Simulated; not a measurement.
# Vibrations at H_i in CaZnF4 (I4_1/a)

Which modes are local to H_i in CaZnF4 (I4_1/a), and how do they shift with mass?

Method: plane-wave PAW DFT, PBEsol; finite-displacement force constants among the atoms nearest to a defect, the others at rest.

## (1) Starting point

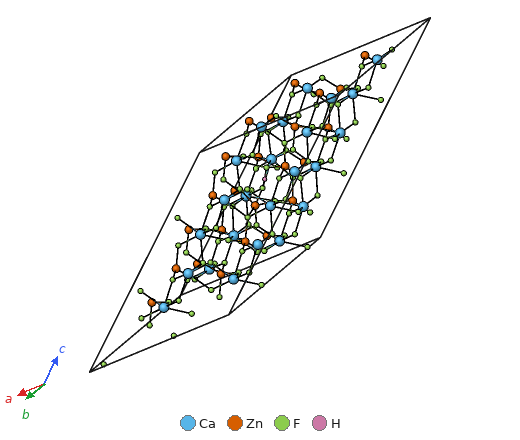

The starting structure, seen from a free direction (calcium blue, zinc orange, fluorine green, hydrogen pink). Bonds to atoms that aren't drawn are left out. H lies hidden behind other atoms in this view.

The cell holds 145 atoms: 24 Ca, 24 Zn, 96 F and 1 H. Its edges and angles: a = 13.264 Å, b = 13.264 Å, c = 19.896 Å, α = 133.4°, β = 133.4°, γ = 68.1°. It derives from CaZnF4 (space group I4_1/a). Nearest the centre at fractional (0.292, 0.683, 0.347): F54 at 0.67 Å, H145 at 1.43 Å, Zn52 at 1.51 Å, F57 at 2.44 Å, F48 at 2.47 Å, F56 at 2.52 Å, F43 at 2.56 Å, F58 at 2.58 Å. The cell carries charge +1.

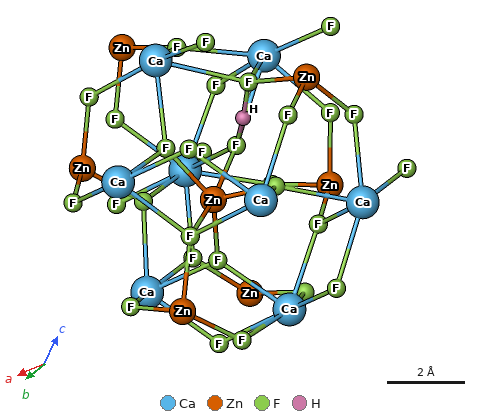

The atoms within 5 Å of the centre.

The cell's shortest repeat is 12.4 Å.

## (2) Vibrational modes, charge +1

Displacing only the atoms next to the defect is far cheaper than the whole cell and serves for modes that stay there; each atom costs up to six self-consistent solves.

The 5 atoms nearest to the defect's light atom are displaced in turn, the others stay at rest.

File phon.qp1/input.yaml:

```yaml
crystal:
  lattice:
    - [-5.25148968, 5.25148968, 10.98949675]
    - [5.25148968, -5.25148968, 10.98949675]
    - [7.87723452, 7.87723452, -16.48424512]
  atoms:
    - { symbol: Ca, position: [0.37271107925, 0.13038232501, 0.16798496749] }
    - { symbol: Ca, position: [-0.0008547474, -0.00101715113, -0.0016890059] }
    - { symbol: Zn, position: [0.11685158752, 0.37490238391, 0.16577470565] }
[... 1 atom line left out ...]
    - { symbol: F, position: [0.1779711512, 0.46515271547, 0.31955913623] }
[... 3 atom lines left out ...]
    - { symbol: F, position: [0.38611293719, 0.42538255986, 0.14689172944] }
    - { symbol: F, position: [0.30015543901, 0.3468399703, 0.20448393042] }
[... 2 atom lines left out ...]
    - { symbol: Ca, position: [0.37847568218, 0.12994712541, 0.50361652518] }
    - { symbol: Ca, position: [-0.00341954703, 0.00087127331, 0.33152727685] }
[... 16 atom lines left out ...]
    - { symbol: F, position: [0.07351726003, 0.28967012116, 0.96692732502] }
[... 5 atom lines left out ...]
    - { symbol: Ca, position: [0.37595040242, 0.61965425213, 0.16172847729] }
    - { symbol: Ca, position: [-0.0034737655, 0.49215441343, -0.0075790457] }
[... 2 atom lines left out ...]
    - { symbol: F, position: [0.17772593808, 0.94347953829, 0.30606655191] }
[... 1 atom line left out ...]
    - { symbol: F, position: [0.07230970667, 0.79530939207, 0.29988693297] }
[... 2 atom lines left out ...]
    - { symbol: F, position: [0.30421385554, 0.82745317871, 0.19508477493] }
    - { symbol: F, position: [0.03266554008, 0.5013378783, 0.13039369256] }
    - { symbol: F, position: [0.2040943428, 0.64646545886, 0.17329144323] }
    - { symbol: Ca, position: [0.38274383021, 0.61646140049, 0.50992480069] }
[... 1 atom line left out ...]
    - { symbol: Zn, position: [0.1029407552, 0.8759878326, 0.49624909285] }
    - { symbol: Zn, position: [0.24090463163, 0.78246812742, 0.31998898937] }
[... 1 atom line left out ...]
    - { symbol: F, position: [0.3109937201, 0.66112044193, 0.37514945741] }
[... 1 atom line left out ...]
    - { symbol: F, position: [0.47986756897, 0.70472672718, 0.35263153837] }
    - { symbol: F, position: [0.38254991481, 0.93384919347, 0.48557676825] }
    - { symbol: F, position: [0.28948329794, 0.82507414156, 0.52019840259] }
[... 1 atom line left out ...]
    - { symbol: F, position: [0.20897054067, 0.66303644572, 0.5238634805] }
[... 34 atom lines left out ...]
    - { symbol: F, position: [0.53795493514, 0.00827309425, 0.47240412488] }
[... 2 atom lines left out ...]
    - { symbol: Ca, position: [0.50582941957, 0.00681295384, 0.67246900785] }
[... 10 atom lines left out ...]
    - { symbol: Ca, position: [0.87673804799, 0.623282237, 0.16431995269] }
[... 4 atom lines left out ...]
    - { symbol: F, position: [0.83340510172, 0.61102789131, 0.02243441895] }
[... 7 atom lines left out ...]
    - { symbol: Ca, position: [0.50019777924, 0.50161421438, 0.33205838902] }
    - { symbol: Zn, position: [0.626076359, 0.87346354749, 0.49897481358] }
[... 1 atom line left out ...]
    - { symbol: F, position: [0.66916468017, 0.95982971662, 0.6453209503] }
[... 1 atom line left out ...]
    - { symbol: F, position: [0.56631826856, 0.79115692701, 0.63175536483] }
    - { symbol: F, position: [0.99773374954, 0.6921226633, 0.34934259475] }
[... 2 atom lines left out ...]
    - { symbol: F, position: [0.53154009092, 0.50883800531, 0.46773638737] }
    - { symbol: F, position: [0.70140805297, 0.66613359999, 0.51807115168] }
[... 3 atom lines left out ...]
    - { symbol: Zn, position: [0.745505757, 0.74987118164, 0.66412444208] }
[... 8 atom lines left out ...]
    - { symbol: H, position: [0.29143435849, 0.74511120363, 0.43993150559] }
  host:
    repeats: [2, 2, 3]
    atoms:
      - { symbol: Ca, position: [0.75, 0.25, 0.5] }
      - { symbol: Ca, position: [0.0, 0.0, 0.0] }
      # ... 10 more atoms of the perfect host
total_charge: 1
basis:
  ecutwfc: 420
  xc_grid: 2
hamiltonian:
  xc: pbesol
kpoints:
  mp_grid: { grid: [1, 1, 1] }
scf:
  occupations: { method: fermi_dirac, width: 0.01 }
  max_iter: 100
output: {}
checkpoint:
  read: "../qp1.relax_smeared.run"
  write: "../phon.qp1.run"
  compress: false
  write_wavefunctions: false
  write_every: 100000
phonons:
  supercell: [1, 1, 1]
  displaced_sites: [48, 51, 53, 57, 144]
```

Launch:

```
> dft run input.yaml --threads 4 --pin off --max-ram 15073MiB --backend cpu --events-out ev --progress --plain --runs-dir out
```

Numbers of over 12 decimals in the logs are rounded to 6 here.

Output:

```text
[... repeated set-up lines and file paths are left out, and long positions are rounded to six places ...]
Engine: dft, aarch64-unknown-linux-gnu
Pseudopotentials: kind: paw
Pseudopotential: Ca, paw, valence charge 10, recommended cutoff 420 eV (normal), Ca.paw
Pseudopotential: Zn, paw, valence charge 12, recommended cutoff 420 eV (normal), Zn.paw
Pseudopotential: F, paw, valence charge 7, recommended cutoff 420 eV (normal), F.paw
Pseudopotential: H, paw, valence charge 1, recommended cutoff 420 eV (normal), H.paw
Functional definition: PBEsol
  exchange = pbesol_x
  correlation = pbesol_c
Crystal: 145 atoms, lattice volume = 1818.420 Å³
Basis set: ecut = 420 eV, 35603 PW (Γ), exchange–correlation on 180×180×270 points (8 copies of the dense FFT grid, shifted against one another)
Bands: 745, of which v1, the nominal top of the filled ones, is band 600 counted from 1 (599 counted from 0)
Symmetry: 1 space group operations
k-points: 1
Non-local potential: Ca, projectors of the file, l = 0: 3, l = 1: 2, l = 2: 2
Non-local potential: Zn, projectors of the file, l = 0: 2, l = 1: 2, l = 2: 3, l = 3: 1
Non-local potential: F, projectors of the file, l = 0: 2, l = 1: 2, l = 2: 1
Non-local potential: H, projectors of the file, l = 0: 2, l = 1: 1
PAW form: soft (Blöchl's): semilocal exchange-correlation on the pseudo side does not see the compensation charge
PAW frozen core: Ca, regenerated for the run's functional, and the local potential with it (the file was generated under x = pbe(κ = 0.804, μ = 0.219515), c = pbe(β = 0.066725))
PAW frozen core: Zn, regenerated for the run's functional, and the local potential with it (the file was generated under x = pbe(κ = 0.804, μ = 0.219515), c = pbe(β = 0.066725))
PAW frozen core: F, regenerated for the run's functional, and the local potential with it (the file was generated under x = pbe(κ = 0.804, μ = 0.219515), c = pbe(β = 0.066725))
PAW one-centre angular grid: Ca, 110 points (default); XC on 64 Gauss nodes
PAW one-centre angular grid: Zn, 590 points (default); XC on 64 Gauss nodes
PAW one-centre angular grid: F, 110 points (default); XC on 64 Gauss nodes
PAW one-centre angular grid: H, 110 points (default); XC on 64 Gauss nodes
Initial density: read from a saved state, or passed on in memory by an earlier SCF of this step, an earlier step, the calling program or the single point that the run made first
Stability of the state it starts from, as read at its close in the unpolarized treatment: not read negative (Ritz values of 1 − χ₀K, real part plus size of imaginary part, from 1.0 to 1.5, by its mixing steps under no symmetry)
Initial wavefunctions: those read from a saved state, or passed on in memory by an earlier step or the calling program
Functional: x = pbesol(κ = 0.804, μ = 0.123457), c = pbesol(β = 0.046)
iter 1 solved again at ethr=7.44e-12 eV; its pass at ethr=3.10e-3 eV (dr2=8.93e-8 eV) is discarded
SCF iter   1: F=—  HF=-198835.491837 eV  |F-HF|=—  |Δ(HF+E_count)|=         —  Δρ=2.62e-6  dr2=8.97e-8  ethr=7.44e-12  ⟨swp⟩=2.0  Hψ=2068  notcnv=0
preconditioner: auto → Resta (q_TF=auto, 2.546 Å⁻¹)  ε∞=4.3  [insulator: Δε(μ)=5.202 eV  Ē_g=16.241 eV  σ=0.010 eV  W_gap=1.00  n_scr=490 (ndim 8)  ℏωp=29.6 eV  f_vac=0.093  D(μ)=0.00/eV (n_scr^D=0)  ε∞_Penn≈4.3]
SCF iter   2: F=—  HF=-198835.491837 eV  |F-HF|=—  |Δ(HF+E_count)|=   2.41e-8  Δρ=1.19e-6  dr2=2.99e-8  ethr=7.44e-12  ⟨swp⟩=2.0  Hψ=1321  notcnv=0
SCF iter   3: F=—  HF=-198835.491837 eV  |F-HF|=—  |Δ(HF+E_count)|=   2.68e-9  Δρ=6.71e-7  dr2=1.45e-8  ethr=2.49e-12  ⟨swp⟩=2.0  Hψ=1309  notcnv=0
SCF iter   4: F=—  HF=-198835.491837 eV  |F-HF|=—  |Δ(HF+E_count)|=  5.82e-10  Δρ=3.78e-7  dr2=3.07e-9  ethr=1.21e-12  ⟨swp⟩=2.0  Hψ=1300  notcnv=0
SCF iter   5: F=—  HF=-198835.491837 eV  |F-HF|=—  |Δ(HF+E_count)|=    0.00e0  Δρ=1.14e-7  dr2=2.93e-10  ethr=1.00e-12  ⟨swp⟩=2.0  Hψ=1121  notcnv=0
[...]
SCF 7 converged in 6 iterations: F = -198835.491809 eV  dr2 = 1.25e-12
[...]
SCF 8 converged in 9 iterations: F = -198835.491780 eV  dr2 = 4.44e-12
[...]
SCF 9 converged in 5 iterations: F = -198835.491807 eV  dr2 = 4.52e-12
[...]
SCF 10 converged in 13 iterations: F = -198835.491836 eV  dr2 = 2.61e-13
[...]
SCF 11 converged in 5 iterations: F = -198835.491805 eV  dr2 = 2.17e-12
[...]
SCF 12 converged in 9 iterations: F = -198835.491814 eV  dr2 = 3.19e-12
[...]
SCF 13 converged in 5 iterations: F = -198835.491822 eV  dr2 = 2.59e-12
[...]
SCF 14 converged in 10 iterations: F = -198835.491812 eV  dr2 = 2.37e-12
[...]
SCF 27 converged in 7 iterations: F = -198835.491804 eV  dr2 = 1.01e-12
[...]
SCF 28 converged in 11 iterations: F = -198835.491803 eV  dr2 = 2.83e-12
[...]
SCF 29 converged in 5 iterations: F = -198835.491813 eV  dr2 = 3.29e-12
[...]
SCF 30 converged in 10 iterations: F = -198835.491805 eV  dr2 = 9.91e-13
[...]
SCF 31 converged in 6 iterations: F = -198835.491809 eV  dr2 = 1.09e-12
SCF converged after 6 iterations
Free energy (F): -198835.491837 eV
Harris-Foulkes:  -198835.491837 eV  (|F-HF|=2.91e-11)
Internal energy: -198835.491837 eV  (E = F + TS)
E sigma→0 (E₀):  -198835.491837 eV
Fermi energy:    5.783989 eV
--- Per-component energies (eV) ---
  E_band       = -5870.107784
  E_kinetic    = 29629.437156
  E_local      = -112684.438087  (includes V_loc(G=0)·N_el)
  E_nonlocal   = 23627.136224
  E_hartree    = 43163.210573
  E_xc         = -14038.380771
  E_vxc        = -15053.570016  (∫ρ·V_xc dr)
  E_paw        = -81855.153809  (= ΣΔE_a)
  E_vpaw       = -17715.282177  (= ΣTr[D̂ρ^β])
  E_aug_tail   = 0.187644  (compensation charges beyond the density's cutoff)
  E_ewald      = -86703.552842
  E_core_change = 26.062075  (= ΣΔE_core)
  E_smearing   = -0.000000  (= −TS)
  E_closure    = -0.000000  (closes the sum)
  E_deformation_potential = 13.614442  (in the stress; not in F)
  Σ components = -198835.491837   (vs F -198835.491837, Δ=0.00e0)
--- Forces (eV/Å), atoms counted from 1 ---
  atom   1  Ca    -0.00004816     0.00026954     0.00004496
  atom   2  Ca     0.00043326     0.00062524    -0.00132073
  [... 40 atoms left out ...]
  atom  43  F      0.00060691     0.00054739     0.00133441
  [... 3 atoms left out ...]
  atom  47  F     -0.00127173     0.00140419    -0.00168507
  atom  48  F     -0.00478660    -0.00227949     0.00113847
  [... 3 atoms left out ...]
  atom  52  Zn     0.00311120    -0.00137830     0.00037776
  [... 1 atom left out ...]
  atom  54  F      0.00236044     0.00412516     0.00493801
  [... 1 atom left out ...]
  atom  56  F     -0.00039656    -0.00014213    -0.00026877
  atom  57  F      0.00112035     0.00040754    -0.00145948
  atom  58  F     -0.00548553     0.00613774    -0.00159563
  [... 63 atoms left out ...]
  atom 122  Ca    -0.00076576    -0.00032061     0.00051268
  [... 22 atoms left out ...]
  atom 145  H      0.00135365    -0.00654889    -0.00445174
  max |Σ_I F_I| component: 8.39e-7 eV/Å
--- Band table (eV) ---
  k-point 0: bands = ["-33.0395", "-33.0102", "-32.8584", "-32.7871", [... 737 left out ...] "13.8714", "13.8842", "13.8931", "13.9034"]
--- Phonons: 30 displaced members + reference (amplitude 0.0025 Å, Σ member SCF iterations 234) ---
  symmetry images taken by strict's conditions (phonons.symmetry_images: auto; settled by no image being taken that strict refuses)
  force constants formed among 5 of 145 sites (Ca 48, Zn 51, F 53, F 57, H 144); the other 140 at rest. The modes move the named sites alone.
  the frequencies, the zero-point energy and the sums are of the block with the acoustic sum rule laid on its rows. Row sums over every site: 2.5e-4 eV/Å² at the most
  transpose residual: 3.5e-4 eV/Å²
  largest component of a force at the reference: 6.5e-3 eV/Å on a named site, 4.8e-3 eV/Å on a site at rest
  frequencies among the named sites at Γ of the cell (cm⁻¹): 136.48 142.61 152.52 190.89 199.80 232.83 240.31 247.95 251.57 261.01 293.67 615.49 1060.10 1382.44 1661.61
  unstable modes among the named sites: 0
  frequencies as built, with no sum rule (cm⁻¹): 136.48 142.61 152.52 190.88 199.80 232.83 240.31 247.95 251.57 261.01 293.67 615.49 1060.06 1382.44 1661.61
  zero-point energy: 0.438240 eV/cell   skipped modes (ω ≤ 0): 0
  not written: the harmonic force-constant file, the file of eigenvectors (these modes' are written with the force constants), the density of states and the dispersion, which are of every site
```

Elapsed: 41 min, on 4 threads of Arm Neoverse N1, shared host; peak memory 4 GiB.

The column dr2 measures how far the density is from self-consistency, as an energy; F and HF (Harris–Foulkes) agree once it is small.

Frequencies (cm⁻¹): 136, 143, 153, 191, 200, 233, 240, 248, 252, 261, 294, 615, 1060, 1382, 1662.

The highest modes, neighbours within 0.3 cm⁻¹ together, with the atoms that hold the largest share of the mass-weighted motion:

| mode (cm⁻¹) | modes | mostly on | share |
| --- | --- | --- | --- |
| 1662 | 1 | H145 | 0.97 |
| 1382 | 1 | H145 | 0.98 |
| 1060 | 1 | H145 | 0.96 |
| 615 | 1 | 2 F atoms | 0.98 |
| 294 | 1 | Zn52 | 0.94 |
| 261 | 1 | Ca49 | 0.56 |
| 252 | 1 | Ca49 | 0.44 |
| 248 | 1 | 2 F atoms | 0.59 |
| 240 | 1 | Ca49 | 0.60 |
| 233 | 1 | Ca49 | 0.89 |
| 200 | 1 | Zn52 | 0.98 |
| 191 | 1 | F58 | 0.88 |

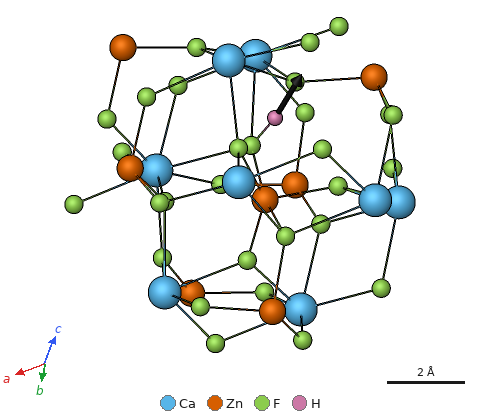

Displacements in the mode at 1662 cm⁻¹; arrows are exaggerated.

The same force constants with one atom's mass changed (harmonic; one of equivalent atoms and modes; a selection: the three modes with most weight on each atom were tried, and rows pass where the shift fits the atom's share). 0.113 u is the muon, whose zero-point motion makes the harmonic value poor.

| atom | mass (u) | new mass (u) | mode (cm⁻¹) | with the new mass (cm⁻¹) | old over new |
| --- | --- | --- | --- | --- | --- |
| H145 | 1.008 | 0.113 | 1662 | 4884 | 0.340 |
| H145 | 1.008 | 0.113 | 1382 | 4080 | 0.339 |
| H145 | 1.008 | 0.113 | 1060 | 3101 | 0.342 |
| H145 | 1.008 | 2.014 | 1662 | 1195 | 1.390 |
| H145 | 1.008 | 2.014 | 1382 | 990 | 1.396 |
| H145 | 1.008 | 2.014 | 1060 | 767 | 1.381 |
| H145 | 1.008 | 3.016 | 1662 | 995 | 1.670 |
| H145 | 1.008 | 3.016 | 1382 | 821 | 1.684 |
| H145 | 1.008 | 3.016 | 1060 | 646 | 1.642 |

## (3) What came out

```
atoms displaced      : 5
highest modes        : 1662, 1382, 1060, 615 cm⁻¹
highest mode lies on : H145, share 0.97
```

**Reading.** The highest mode among the displaced atoms lies at 1662 cm⁻¹, with a share of 0.97 on H145. More than 3 % above the host's highest zone-centre mode (510 cm⁻¹, from a linear-response run of the host's unit cell, which may be at another functional or a lower cutoff, so it is good to some per cent) lie 1662 cm⁻¹ (H145), 1382 cm⁻¹ (H145), 1060 cm⁻¹ (H145), 615 cm⁻¹ (2 F atoms). A mode above the host's spectrum can't spread into the crystal, and holding atoms can only lower the highest mode, so that one is local unless the host has higher modes off the zone centre. In the relaxed cell the nearest neighbours of H145 are F54 at 1.11 Å, F58 at 1.18 Å and Zn52 at 2.36 Å. Deuterium moves the 1662 cm⁻¹ mode to 1195 cm⁻¹, a ratio of 1.390 against √2 = 1.414 for a hydrogen on a fixed wall. These values are harmonic: anharmonicity lowers a free stretch of hydrogen by some per cent, and for hydrogen in a short hydrogen bond or a bridge it is much larger. Limits: harmonic modes at zero temperature, the far atoms held, one cell of 145 atoms sampled at the zone centre, and PBEsol's own bond lengths, which move frequencies by a few per cent.

[Logs are printed without paths, hosts, clocks, repeated set-up lines and the standing remarks that a program may print on its own settings, such as how far it seeks lower states.]

[Hosts, paths, dates, database ids (printed as entryN), source tags and the programs' standing remarks are cut or masked in the printed files.]

[For some hosts the program warned that the k-mesh of the response run may be too coarse for force constants and the static dielectric constant; such warnings are not shown here.]
